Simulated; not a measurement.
**Optical spectrum of TiBr (model structure), level by level**

Settings are changed, step by step, from a base run on TiBr (model structure). The cell was made here by substitution or stacking, whether or not such a phase is known.

Method: DFT, PBE, plane-wave PAW, default files, scalar-relativistic, independent-particle optical response without local fields.

## (1) The structure

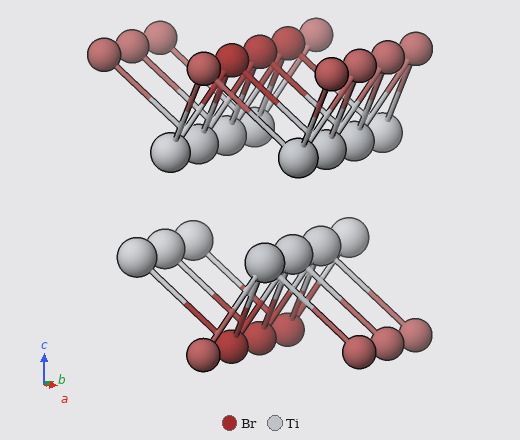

The starting structure, seen from the side, with the c axis up (bromine red, titanium light grey). 1×2×1 cells are drawn. Some periodic images of atoms are drawn too.

The cell holds 4 atoms: 2 Br and 2 Ti. Cell: a = 5.850 Å, b = 3.370 Å, c = 35.444 Å, α = 90.0°, β = 90.0°, γ = 150.0°. All Zr replaced by Ti in a single layer of ZrBr. Vacuum lies along c. The height across the vacuum is the one that the program set for its solve, not the one typed.

## (2) Relaxation

The structure was built or cut out here, so it is relaxed before any spectrum is computed.

This step: DFT, PBE, plane-wave PAW, default files, scalar-relativistic, relaxation.

input.yaml reads:

```yaml
crystal:
  lattice:
    - [5.84969045, 0.0, 0.0]
    - [-2.91817661, 1.68479245, 0.0]
    - [0.0, 0.0, 22.10122998]
  atoms:
    - { symbol: Br, position: [0.33409926, 0.00229779, 0.63171261] }
    - { symbol: Br, position: [0.33148864, 0.99446593, 0.36828739] }
    - { symbol: Ti, position: [0.0, 0.0, 0.55036301] }
    - { symbol: Ti, position: [0.66558791, 0.99676372, 0.44963699] }
  periodic: [true, true, false]
kpoints:
  mp_grid: { grid: [15, 15, 1] }
scf:
  occupations: { method: fermi_dirac, width: 0.05 }
hamiltonian:
  xc: pbe
  pseudopotentials: { kind: paw }
output:
  forces: true
  stress: true
relax:
  f_tol: 0.02
  max_steps: 50
  cell: {}
```

On the command line:

```console
dft run input.yaml --threads 4 --pin off --max-ram 8192MiB --backend cpu --events-out ev --progress --plain --runs-dir out
```

Numbers of over 12 decimals in the logs are rounded to 6 here.

The program printed:

```text
[...]
cell:  # Å, volume = 344.3158 Å³
    - [5.801573, -0.010445, 0]
    - [-2.897181, 1.679650, 0]
    - [0, 0, 35.444043]
  atoms:
    - { symbol: Br, position: [0.332847, -0.00145986, 0.390854] }
    - { symbol: Br, position: [0.332741, 0.998224, 0.232699] }
    - { symbol: Ti, position: [-0.000522008, -0.00156602, 0.341251] }
    - { symbol: Ti, position: [0.666110, 0.998330, 0.282302] }
[key lines of the parts left out:]
SCF converged after 6 iterations
Free energy (F): -10569.058454 eV
Fermi energy:    -3.807930 eV
P = ½ c Tr σ = 0.0041 N/m
```

Wall time 29 s (4 threads of Intel Xeon 6975P-C (Granite Rapids), shared host); peak memory 1.2 GiB.

With the open boundary the program solves in a cell lengthened to 35.4 Å along the normal; volumes below are of that cell.

Relaxation path:

| step | energy less that of the first step (eV) | largest force component (eV/Å) | volume (Å³) |
| --- | --- | --- | --- |
| 1 | 0.0000 | 0.5226 | 349.32 |
| 2 | 0.1568 | 2.4593 | 345.23 |
| 3 | -0.0870 | 0.2959 | 345.56 |
| 4 | -0.0930 | 0.0353 | 343.76 |
| 5 | -0.0933 | 0.0049 | 344.32 |
| 6* | -0.0932 | 0.0049 | 344.32 |

Relaxation steps marked * repeat the geometry before them on a plane-wave basis chosen anew for their cell, so energy and pressure can jump there. Relaxation step 2 was tried and not accepted.

The run keeps the 4 symmetry operations that it works with, so distortions that break them were not tested.

```csv
cell as run,before,after,change
a (Å),5.850,5.802,-0.8 %
b (Å),3.370,3.349,-0.6 %
```

The atoms that moved most (Å, along periodic axes as changes of fractional coordinates times the final cell, across vacuum about the mean position):

| atom | dx | dy | dz | length |
| --- | --- | --- | --- | --- |
| Br1 | 0.004 | -0.006 | -0.108 | 0.108 |
| Br2 | -0.004 | 0.006 | 0.108 | 0.108 |
| Ti4 | -0.002 | 0.003 | 0.068 | 0.068 |
| Ti3 | 0.002 | -0.003 | -0.068 | 0.068 |

The relaxed structure:

```xyz
4
Lattice="5.8016 -0.0104 0.0000 -2.8972 1.6796 0.0000 0.0000 0.0000 35.4440" Properties=species:S:1:pos:R:3
Br    1.9353   -0.0059   13.8535
Br   -0.9616    1.6732    8.2478
Ti    0.0015   -0.0026   12.0953
Ti    0.9721    1.6699   10.0059
```

The relaxation ends with a largest force component of 0.0049 eV/Å.

## (3) Spectrum

With the density converged, the vertical transitions are summed over the zone.

This step: DFT, PBE, plane-wave PAW, default files, scalar-relativistic, independent-particle optical response without local fields.

input.yaml reads:

```yaml
crystal:
  lattice:
    - [5.8015727569, -0.0104449316, 0.0]
    - [-2.8971809034, 1.6796499046, 0.0]
    - [0.0, 0.0, 20.61]
  atoms:
    - { symbol: Br, position: [0.3328467138, -0.0014598561, 0.6359941202] }
    - { symbol: Br, position: [0.3327411912, 0.9982235761, 0.3640058798] }
    - { symbol: Ti, position: [-0.0005220075, -0.0015660201, 0.5506887228] }
    - { symbol: Ti, position: [0.6661099125, 0.9983297401, 0.4493112772] }
kpoints:
  mp_grid: { grid: [21, 21, 1] }
scf:
  occupations: { method: fermi_dirac, width: 0.05 }
hamiltonian:
  xc: pbe
  pseudopotentials: { kind: paw }
output:
  optics:
    e_range: [0, 15]
    de: 0.05
    sigma: 0.15
    drude_damping: 0.05
    nscf_kmesh: { grid: [36, 36, 1] }
    bands: { spectra_wanted_up_to: 15 }
```

The program printed:

```text
[...]
Crystal: 4 atoms, lattice volume = 200.213 Å³
Basis set: ecut = 420 eV, 3993 PW (Γ)
Bands: 23, of which v1, the nominal top of the filled ones, is band 19 counted from 1 (18 counted from 0)
[...]
k-points: 121 of 441
[...]
SCF 1 converged in 10 iterations: F = -10569.058528 eV  dr2 = 7.29e-12
[...]
SCF converged after 10 iterations
Free energy (F): -10569.058528 eV
[...]
Fermi energy:    1.963354 eV
[...]
(head of the table of spectra)
# intraband_term = drude
# n_periodic_directions = 2
# eps1_interband_at_0(xx yy zz xy xz yz) = 23.571415 23.692882 6.054588 -0.104240 0.000246 -0.000428
# eps1_interband_at_0_completed(xx yy zz) = 23.587234 23.708701 6.068529
# k_sum = mesh_cells
# eps2_relative_error = 0.0002
# drude_weight_relative_error = 0.0058
# eps1_interband_at_0_relative_error = 0.0164
# f_sum_interband_n_eff(xx yy zz) = 27.524006 27.524484 27.847501
# f_sum_interband_n_eff_momentum_only(xx yy zz) = 23.527542 23.527820 23.754879
# fermi_ev = 1.963470
# fermi_mp_grid = 36 36 1
# fermi_mp_shift = 0 0 0
# occupation_method = fermi_dirac
# smearing_width_ev = 5e-2
# drude_damping_ev = 5e-2
# drude_plasma_energy_squared_ev2(xx yy zz xy xz yz) = 0.326103 0.324411 0.000000 0.001452 0.000000 0.000000
# drude_plasma_energy_ev(xx yy zz) = 0.571054 0.569571 0.000000
# f_sum_intraband_n_eff(xx yy zz) = 0.047351 0.047106 0.000000
# f_sum_n_eff(xx yy zz) = 27.571357 27.571590 27.847501 of n_electrons = 38.000000
```

Elapsed: 2.1 min, on 4 threads; peak memory 5.1 GiB.

This run has no spin polarisation, although Ti can carry a moment.

Numbers from this step:

| Item | Value |
| --- | --- |
| strongest absorbance peak | 10.61 eV |
| peak absorbance | 19.72 % |
| bands summed | 80 |
| spectra valid up to | 22.02 eV |
| program's estimate of the k-sum error in Im epsilon | 0.02 % |
| electrons in the f-sum | 27.57 |

The absorbance of the free sheet has structure finer than the step of the table below, so its rows give means over 0.5 eV, whole bins alone (the curve runs from 0.3 to 15 eV). Peaks (eV: height): E ∥ x 2.20: 18.2, 3.55: 11.4, 4.10: 18.8, 9.10: 18.2, 10.60: 19.7, 11.40: 17.6, 12.75: 15.6; E ∥ y 2.20: 18.2, 3.55: 11.4, 4.10: 18.8, 9.10: 18.2, 10.60: 19.7, 11.40: 17.6, 12.75: 15.6.

Absorbance of the free sheet against photon energy; means over each step:

```csv
photon energy (eV),E ∥ x (%),E ∥ y (%)
1.0,4.03,4.03
1.5,5.83,5.83
2.0,14.9,14.9
2.5,10.2,10.2
3.0,10.4,10.4
3.5,10.3,10.3
4.0,14.9,14.9
4.5,10.5,10.5
5.0,9.03,9.03
5.5,8.83,8.83
6.0,7.20,7.20
6.5,8.34,8.33
7.0,8.26,8.26
7.5,7.58,7.58
8.0,8.11,8.11
8.5,11.4,11.4
9.0,16.6,16.6
9.5,14.6,14.6
10.0,17.5,17.5
10.5,19.1,19.1
11.0,15.6,15.7
11.5,15.9,15.9
12.0,12.5,12.5
12.5,14.2,14.2
13.0,14.5,14.5
13.5,12.1,12.1
14.0,9.93,9.93
14.5,8.52,8.52
```

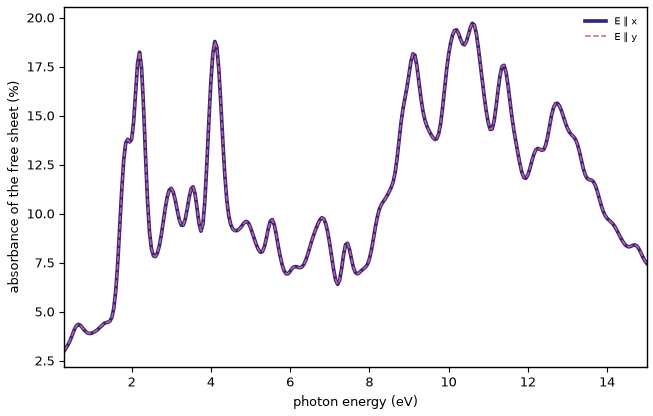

Absorbance of the free sheet, plotted against photon energy.

## (4) Functional PBEsol

Another local or semilocal functional on the same cell shows how much of the result is the choice of functional.

This step: DFT, PBEsol, plane-wave PAW, default files, scalar-relativistic, independent-particle optical response without local fields.

Edit input.yaml of step 3 so:

```diff
@@ -15,3 +15,3 @@
 hamiltonian:
-  xc: pbe
+  xc: pbesol
   pseudopotentials: { kind: paw }
```

The program printed:

```text
[...]
Crystal: 4 atoms, lattice volume = 200.213 Å³
Basis set: ecut = 420 eV, 3993 PW (Γ)
Bands: 23, of which v1, the nominal top of the filled ones, is band 19 counted from 1 (18 counted from 0)
[...]
k-points: 121 of 441
[...]
SCF 1 converged in 11 iterations: F = -10424.241255 eV  dr2 = 1.10e-12
[...]
SCF converged after 11 iterations
Free energy (F): -10424.241255 eV
[...]
Fermi energy:    1.885578 eV
[...]
(head of the table of spectra)
# intraband_term = drude
# n_periodic_directions = 2
[...]
# eps1_interband_at_0_completed(xx yy zz) = 23.592003 23.713216 6.085146
# k_sum = mesh_cells
# eps2_relative_error = 0.0002
# drude_weight_relative_error = 0.0058
# eps1_interband_at_0_relative_error = 0.0164
# f_sum_interband_n_eff(xx yy zz) = 27.533900 27.534408 27.860858
# f_sum_interband_n_eff_momentum_only(xx yy zz) = 23.557902 23.558186 23.794383
# fermi_ev = 1.885691
# fermi_mp_grid = 36 36 1
# fermi_mp_shift = 0 0 0
# occupation_method = fermi_dirac
# smearing_width_ev = 5e-2
# drude_damping_ev = 5e-2
[...]
# drude_plasma_energy_ev(xx yy zz) = 0.571251 0.569772 0.000000
# f_sum_intraband_n_eff(xx yy zz) = 0.047384 0.047139 0.000000
# f_sum_n_eff(xx yy zz) = 27.581284 27.581547 27.860858 of n_electrons = 38.000000
```

Run time: 2.2 min. Hardware: 4 threads; peak memory 5 GiB.

Numbers from this step:

| Property | Result |
| --- | --- |
| strongest absorbance peak | 10.63 eV |
| peak absorbance | 19.89 % |
| spectra valid up to | 22.07 eV |
| electrons in the f-sum | 27.58 |

The absorbance of the free sheet, E ∥ x has structure finer than the step of the table below, so its rows give means over 0.5 eV, whole bins alone (the curve runs from 0.3 to 15 eV). Peaks (eV: height): base run 2.20: 18.2, 3.55: 11.4, 4.10: 18.8, 9.10: 18.2, 10.60: 19.7, 11.40: 17.6, 12.75: 15.6; functional PBEsol 2.20: 18.5, 4.10: 18.8, 6.80: 10.1, 9.05: 18.4, 10.65: 19.9, 11.35: 17.3, 12.65: 15.7.

The runs together, line E ∥ x. Table of absorbance of the free sheet, E ∥ x by photon energy; means over each step:

```csv
photon energy (eV),base run (%),functional PBEsol (%)
1.0,4.03,4.06
1.5,5.83,5.86
2.0,14.9,14.9
2.5,10.2,10.3
3.0,10.4,10.5
3.5,10.3,10.5
4.0,14.9,15.3
4.5,10.5,10.5
5.0,9.03,9.11
5.5,8.83,8.89
6.0,7.20,7.39
6.5,8.34,8.63
7.0,8.26,8.44
7.5,7.58,7.98
8.0,8.11,8.18
8.5,11.4,12.4
9.0,16.6,17.4
9.5,14.6,14.5
10.0,17.5,17.8
10.5,19.1,18.6
11.0,15.6,15.7
11.5,15.9,15.3
12.0,12.5,12.2
12.5,14.2,14.5
13.0,14.5,13.7
13.5,12.1,11.8
14.0,9.93,9.74
14.5,8.52,8.26
```

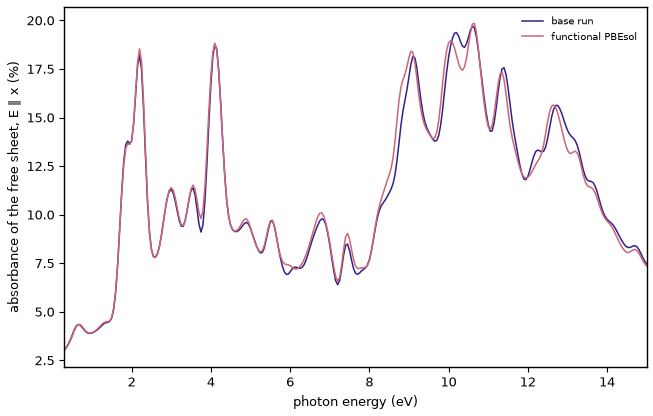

Absorbance of the free sheet, E ∥ x, plotted against photon energy.

The strongest peak stays at 10.6 eV, at about the same cost.

## (5) What came out

```
strongest absorbance peak : 10.6 eV
peak absorbance           : 19.7 %
```

In the base run the highest peak of the absorbance, the carriers’ rise at the lowest energies apart, is 19.7 % of normally incident light, at 10.61 eV (E ∥ x, up to 15 eV). The carriers' damping of 0.05 eV is typed, not computed; it shapes the response at the lowest energies. The run has no spin polarisation; magnetic order or correlation, untested here, could change the spectrum. In the base run the cell is 20.6 Å high, and the in-plane polarisability is (ε − 1) times that height over 4π; a run in another cell uses its own height. Bands touch or overlap by little at this level, so the carriers are few and their weight hangs on smearing, mesh and functional. The Fermi-Dirac width of 0.05 eV acts as an electron temperature of 580 K in the carriers' term. Besides steps told in other documents, this task had 1 step that ran out of time; those not told in a step above aren't shown.

[Logs are printed without paths, hosts, clocks, repeated set-up lines and the standing remarks that a program may print on its own settings, such as how far it seeks lower states.]

[Hosts, paths, dates, database ids (printed as entryN), source tags and the programs' standing remarks are cut or masked in the printed files.]
